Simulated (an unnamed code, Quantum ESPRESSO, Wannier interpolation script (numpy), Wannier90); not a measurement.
# Zr: intrinsic spin Hall effect, part 2 of 3

How well does Zr turn a charge current into a spin current?

Quantum ESPRESSO and Wannier90; PBE, plane waves, spinors with spin–orbit coupling; Wannier interpolation.

So far. Step 2 (The state with spin–orbit coupling): The run, held to time reversal, converged; its Fermi energy lies at 14.16 eV on this program's zero. Step 6 (A changed input): Every frozen state needs a function of its own, and at some k-point this window holds more states than there are functions. The top of the frozen window has to come down.

### Step 7. Wannier90

Level of this step: PBE plane-wave DFT on spinors with spin-orbit coupling, PseudoDojo norm-conserving fully relativistic potentials; Wannier functions (Wannier90).

The subspace is chosen for smoothness across the zone with the frozen states kept; with no localisation steps the functions are the projections of the trial orbitals on that subspace.

The input, w.win:

```
num_wann = 36
num_bands = 74
exclude_bands = 1-16
dis_win_max = 47.29
dis_froz_max = 17.16
dis_num_iter = 100
dis_conv_tol = 1e-7
dis_mix_ratio = 0.8
num_iter = 0
conv_tol = 1e-6
conv_window = 4
num_print_cycles = 50
guiding_centres = true
spinors = true
spn_formatted = true
write_u_matrices = true
begin projections
f=0.333333,0.666667,0.250000:s;p;d
f=0.666667,0.333333,0.750000:s;p;d
end projections
begin unit_cell_cart
ang
 3.23200000 0.00000000 0.00000000
 -1.61600000 2.79899410 0.00000000
 0.00000000 0.00000000 5.14700000
end unit_cell_cart
begin atoms_frac
Zr 0.33333333 0.66666667 0.25000000
Zr 0.66666667 0.33333333 0.75000000
end atoms_frac
mp_grid = 5 5 3
begin kpoints
 0.0000000000 0.0000000000 0.0000000000
 0.0000000000 0.0000000000 0.3333333333
 0.0000000000 0.0000000000 0.6666666667
 ... (the rest of the uniform mesh)
end kpoints
```

Run with:

```bash
$ OMP_NUM_THREADS=1 mpirun -n 2 wannier90.x w > wannier90.out
```

What it wrote:

```text
[excerpt: banners, tables of k-points and intermediate centres left out]
                                    SYSTEM
                                    ------
                              Lattice Vectors (Ang)
                    a_1     3.232000   0.000000   0.000000
                    a_2    -1.616000   2.798994   0.000000
                    a_3     0.000000   0.000000   5.147000
                   Unit Cell Volume:      46.56156  (Ang^3)
                        Reciprocal-Space Vectors (Ang^-1)
                    b_1     1.944055   1.122401  -0.000000
                    b_2     0.000000   2.244801   0.000000
                    b_3     0.000000  -0.000000   1.220747
 *----------------------------------------------------------------------------*
 |   Site       Fractional Coordinate          Cartesian Coordinate (Ang)     |
 +----------------------------------------------------------------------------+
 | zr   1   0.33333   0.66667   0.25000   |   -0.00000   1.86600   1.28675    |
 | zr   2   0.66667   0.33333   0.75000   |    1.61600   0.93300   3.86025    |
 *----------------------------------------------------------------------------*
                                ------------
                                K-POINT GRID
[... cut ...]
  WF centre and spread   18  (  0.000008,  1.861330,  1.286750 )     1.30088526
  WF centre and spread   19  (  1.615976,  0.933012,  3.860250 )     2.53698880
  WF centre and spread   20  (  1.615976,  0.933012,  3.860250 )     2.53698880
  WF centre and spread   21  (  1.616009,  0.932993,  3.860250 )     2.86648546
  WF centre and spread   22  (  1.616009,  0.932993,  3.860250 )     2.86648546
  WF centre and spread   23  (  1.616030,  0.911019,  3.860250 )     2.75621542
  WF centre and spread   24  (  1.616030,  0.911019,  3.860250 )     2.75621542
  WF centre and spread   25  (  1.616005,  0.956911,  3.860250 )     2.75635325
  WF centre and spread   26  (  1.616005,  0.956911,  3.860250 )     2.75635325
  WF centre and spread   27  (  1.615999,  0.932999,  3.860250 )     1.24985438
  WF centre and spread   28  (  1.615999,  0.932999,  3.860250 )     1.24985438
  WF centre and spread   29  (  1.615991,  0.883675,  3.860250 )     1.31998933
  WF centre and spread   30  (  1.615991,  0.883675,  3.860250 )     1.31998933
  WF centre and spread   31  (  1.616000,  0.983343,  3.860250 )     1.31999458
  WF centre and spread   32  (  1.616000,  0.983343,  3.860250 )     1.31999458
  WF centre and spread   33  (  1.615992,  0.928293,  3.860250 )     1.30088685
  WF centre and spread   34  (  1.615992,  0.928293,  3.860250 )     1.30088685
  WF centre and spread   35  (  1.615992,  0.937664,  3.860250 )     1.30088527
  WF centre and spread   36  (  1.615992,  0.937664,  3.860250 )     1.30088527
  Sum of centres and spreads ( 29.088000, 50.381894, 92.646000 )    69.63061320
         Spreads (Ang^2)       Omega I      =    41.675179791
        ================       Omega D      =     0.044366231
                               Omega OD     =    27.911067293
    Final Spread (Ang^2)       Omega Total  =    69.630613316
 Writing checkpoint file w.chk... done
 *---------------------------------------------------------------------------*
 |                               PLOTTING                                    |
 *---------------------------------------------------------------------------*
 *===========================================================================*
 *===========================================================================*
 All done: wannier90 exiting
```

Wannier90's subspace iteration was stopped at its cap, which is common practice; the check of the interpolation is the first test of the model.

This step gave:

```yaml
gauge_invariant_spread: 41.68 Å²
diagonal_spread: 0.04437 Å²
off_diagonal_spread: 27.91 Å²
total_spread: 69.63 Å²
```

### Step 8. Check of the interpolation

Before any sum the model is held against the path.

The input, w.win:

```
(the same file with)
geninterp = true
```

Run with:

```bash
$ OMP_NUM_THREADS=1 postw90.x w > geninterp.out
```

What it wrote:

```text
[excerpt: banners, tables of k-points and intermediate centres left out]
                                    SYSTEM
                                    ------
                              Lattice Vectors (Ang)
                    a_1     3.232000   0.000000   0.000000
                    a_2    -1.616000   2.798994   0.000000
                    a_3     0.000000   0.000000   5.147000
                   Unit Cell Volume:      46.56156  (Ang^3)
                        Reciprocal-Space Vectors (Ang^-1)
                    b_1     1.944055   1.122401  -0.000000
                    b_2     0.000000   2.244801   0.000000
                    b_3     0.000000  -0.000000   1.220747
 *----------------------------------------------------------------------------*
 |   Site       Fractional Coordinate          Cartesian Coordinate (Ang)     |
 +----------------------------------------------------------------------------+
 | zr   1   0.33333   0.66667   0.25000   |   -0.00000   1.86600   1.28675    |
 | zr   2   0.66667   0.33333   0.75000   |    1.61600   0.93300   3.86025    |
 *----------------------------------------------------------------------------*
 *-------------------------------- POSTW90 -----------------------------------*
 |  Number of Wannier Functions               :                36             |
 |  Number of electrons per state             :                 1             |
 |  Scissor shift applied to conduction bands :             0.000             |
 |  Number of valence bands                   :       not defined             |
 |  Fermi energy (eV)                         :             0.000             |
 |  Output verbosity (1=low, 5=high)          :                 1             |
 |  Timing Level (1=low, 5=high)              :                 1             |
[... cut ...]
 *----------------------------------------------------------------------------*
 *----------------------------------------------------------------------------*
 *------------------------Generic Band Interpolation--------------------------*
 |  Compute Properties at given k-points      :                 T             |
 |  Calculate band gradients                  :                 F             |
 |  Write data into a single file             :                 T             |
 *----------------------------------------------------------------------------*
 *---------------------------------- K-MESH ----------------------------------*
 +----------------------------------------------------------------------------+
 |                    Distance to Nearest-Neighbour Shells                    |
 |                    ------------------------------------                    |
 |          Shell             Distance (Ang^-1)          Multiplicity         |
 |          -----             -----------------          ------------         |
 +----------------------------------------------------------------------------+
 | The b-vectors are chosen automatically                                     |
 | The following shells are used:                       1,  2                 |
 +----------------------------------------------------------------------------+
 |                        Shell   # Nearest-Neighbours                        |
 |                        -----   --------------------                        |
 |                          1               2                                 |
 |                          2               6                                 |
 +----------------------------------------------------------------------------+
 | Completeness relation is fully satisfied [Eq. (B1), PRB 56, 12847 (1997)]  |
 +----------------------------------------------------------------------------+
 |                  b_k Vectors (Ang^-1) and Weights (Ang^2)                  |
 |                  ----------------------------------------                  |
 |            No.         b_k(x)      b_k(y)      b_k(z)        w_b           |
 |            ---        --------------------------------     --------        |
 +----------------------------------------------------------------------------+
 |                           b_k Directions (Ang^-1)                          |
 |                           -----------------------                          |
 |            No.           x           y           z                         |
 |            ---        --------------------------------                     |
 +----------------------------------------------------------------------------+
 Reading restart information from file w.chk :
 written on   at 19:46:50 ... done
 *---------------------------------------------------------------------------*
 |                      Generic Band Interpolation routines                  |
 *---------------------------------------------------------------------------*
 |                                All done.                                  |
 *---------------------------------------------------------------------------*
 *===========================================================================*
 *===========================================================================*
 All done: postw90 exiting
```

Wannier model against the run's bands. Electronic bands along the path, in eV, zero at the Fermi level; # counts the bands kept:

```
point     #5     #6     #7     #8    #9   #10   #11   #12
    Γ   0.77   0.77   0.87   0.87  0.97  0.97  1.13  1.13
    M  -2.17  -2.17  -0.30  -0.30  0.48  0.48  0.75  0.75
    K  -1.29  -1.29  -1.12  -1.12  0.23  0.23  0.27  0.27
    Γ   0.77   0.77   0.87   0.87  0.97  0.97  1.13  1.13
    A  -0.09  -0.09  -0.09  -0.09  0.69  0.69  0.69  0.69
    L  -1.09  -1.09  -1.09  -1.09  1.60  1.60  1.60  1.60
```

The same for DFT:

```csv
point,#5,#6,#7,#8,#9,#10,#11,#12
Γ,0.77,0.77,0.87,0.87,0.97,0.97,1.13,1.13
M,-2.18,-2.18,-0.26,-0.26,0.49,0.49,0.74,0.74
K,-1.36,-1.36,-1.18,-1.18,0.21,0.21,0.24,0.24
Γ,0.77,0.77,0.87,0.87,0.97,0.97,1.13,1.13
A,0.00,0.00,0.00,0.00,0.69,0.69,0.69,0.69
L,-1.09,-1.09,-1.09,-1.09,1.58,1.58,1.58,1.58
```

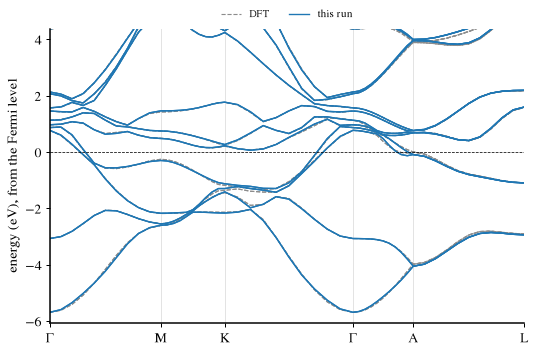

Electronic bands along the path; dashed: DFT.

Numbers from this step:

| Quantity | Value |
| --- | --- |
| miss along the path near the Fermi energy, r.m.s. | 0.0265 eV |
| miss along the path near the Fermi energy, largest | 0.0978 eV |

### Step 9. Berry-phase sums

The spin Berry curvature peaks sharply where spin–orbit coupling splits states near the Fermi energy, so the sum is repeated on finer meshes, and a temperature smooths the occupation step.

A script takes Wannier90's subspace and gauge as they are, with no iterations of its own, and reads the exact spin matrices. Pairs of states closer than 0.02 eV are damped in the spin and orbital sums (the key broadening serves the optics alone). Meshes are rounded to multiples of the Wannier mesh, and the results are averaged over the point group, which imposes its zeros and equalities. The key l_leaves_out drops the listed p shells from the orbital operator. 

The input, berry.in:

```
seed = w
model = wannier90
reduce_mesh = true
fermi_energy = 14.16355
temperature = 100
threads = 2
electrons = 8
meshes = 25 25 15  60 60 36  85 85 51
outer_window = 8.28 47.29
frozen_window = 8.28 17.16
l_leaves_out = 2 5  # p shells of the metals
broadening = 0.05
```

Run with:

```bash
$ python berry.py berry.in
```

What it wrote:

```text
Wannier interpolation of Berry-phase quantities

 bands 74, functions 36, k-points 75 (5 5 3), neighbours 8
 states in the outer window: 68 to 72; frozen: 14 to 20
 subspace: Omega_I = 41.6752 A^2 [...]; least singular value of the projections 3.62e-02; [...]; share on the trial orbitals 0.9650
 total spread 69.6306 A^2
   n      centre (A)                     spread (A^2)
   1    0.0000    1.8660    1.2868     2.5370
   2    0.0000    1.8660    1.2868     2.5370
   3    0.0000    1.8660    1.2868     2.8665
   4    0.0000    1.8660    1.2868     2.8665
   5    0.0000    1.8880    1.2867     2.7562
   6    0.0000    1.8880    1.2867     2.7562
[...]
sums are averaged over 48 operations of the point group (24 with time reversal)
 Fermi level of the model for 8 electrons at 100 K: 14.1505 eV (-13 meV from the typed one)
 model ready after 21 s

 anomalous Hall conductivity at the Fermi level (S/cm)
   mesh            T = 0: yz          zx          xy    |  T: yz          zx          xy       seconds   points summed
   25   25   15          0.0         0.0         0.0  |         0.0         0.0         0.0      28.9      9375
   60   60   36          0.0         0.0         0.0  |         0.0         0.0         0.0      25.9      9975
   85   85   51          0.0         0.0         0.0  |         0.0         0.0         0.0      65.3     22275
 mesh 25 25 15: spin Hall z:xy x:yz y:zx    -283.4     -27.0      -1.2; orbital    2557.3    5774.7    5273.3; Nernst   0.000   0.000   0.000
 mesh 60 60 36: spin Hall z:xy x:yz y:zx    -266.9     -29.5       0.9; orbital    2514.7    5799.2    5292.3; Nernst   0.000   0.000   0.000
 mesh 85 85 51: spin Hall z:xy x:yz y:zx    -270.7     -30.5       1.2; orbital    2518.2    5775.4    5285.3; Nernst   0.000   0.000   0.000
 largest part removed by the averaging on the shifted mesh 25 25 15 (noise of model and mesh): ahc 0, shc 14, ohc 172

 at the Fermi level, T = 100 K: states below 8.000, density of states 1.997 /eV a cell
[...]
plasma energies xx yy zz (eV):    3.868    3.868    4.305
[...]
spin Hall conductivity ((hbar/e) S/cm); rows current, columns field
   x         0.0        0.0        0.0
             0.0        0.0      -30.5
             0.0       -1.2        0.0
   y         0.0        0.0       30.5
             0.0        0.0        0.0
             1.2        0.0        0.0
   z         0.0     -270.7        0.0
           270.7        0.0        0.0
             0.0        0.0        0.0
 orbital (atom-centred) Hall conductivity ((hbar/e) S/cm); rows current, columns field
   x         0.0        0.0        0.0
             0.0        0.0     5775.4
             0.0    -5285.3        0.0
   y         0.0        0.0    -5775.4
             0.0        0.0        0.0
          5285.3        0.0        0.0
   z         0.0     2518.2        0.0
         -2518.2        0.0        0.0
             0.0        0.0        0.0
[...]
done after 141 s
```

The job ended after 2.4 min (2 threads; peak memory 0.42 GiB).

The model follows the run's bands within 1.5 eV of the Fermi energy to 26 meV r.m.s. and 98 meV at worst, inside the 50 and 400 meV that were set as limits.

On the meshes from coarse to fine the spin Hall component z:xy at 100 K reads -283, -267 and -271 (hbar/e) S/cm. The last step changes it by about 1 %, so at the Fermi energy the sum has settled for this model.

T = 100 K, mesh [85, 85, 51]. The spin Hall conductivity by shift of the Fermi energy, zero at the neutral filling; values in (hbar/e) S/cm:

| shift of the Fermi energy (eV) | z:xy | x:yz | y:zx |
| --- | --- | --- | --- |
| -1.4 | 159 | 172 | 190 |
| -1.2 | 311 | 335 | 333 |
| -1.0 | 205 | 101 | 98.9 |
| -0.8 | 216 | 43.5 | 32.6 |
| -0.6 | -7.00 | 6.50 | 11.3 |
| -0.4 | -64.4 | 36 | 40.6 |
| -0.2 | -87.2 | 20.1 | 22 |
| 0.0 | -271 | -30.5 | 1.20 |
| 0.2 | 434 | -85.7 | 35.8 |
| 0.4 | -6.6 | -160 | -141 |
| 0.6 | -342 | -262 | -274 |
| 0.8 | -603 | -610 | -630 |
| 1.0 | -204 | -348 | -357 |
| 1.2 | 61.0 | -273 | -357 |
| 1.4 | -276 | -198 | -305 |

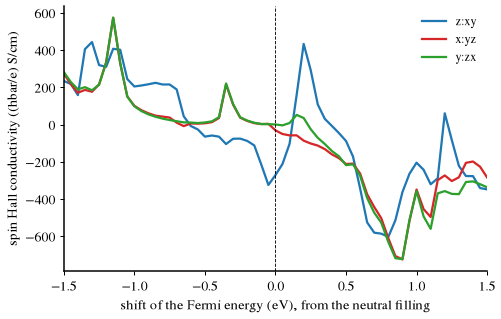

Spin Hall conductivity against shift of the Fermi energy.

(Part 2 of 3 ends here.)

[Logs and program files are shortened in this print: banners, set-up blocks, solver, clock and traceback lines can be left out without a mark of their own.]

[Logs are printed without paths, hosts, clocks, repeated set-up lines and the standing remarks that a program may print on its own settings, such as how far it seeks lower states.]

[Hosts, paths, dates, database ids (printed as entryN), source tags and the programs' standing remarks are cut or masked in the printed files.]

[Where a cell is said to come from a database of computed structures, the database is the Materials Project.]

[Lattice constants of own cells that a recipe calls measured were typed without a cited source.]

[This study's Quantum ESPRESSO runs used version 7.5.]
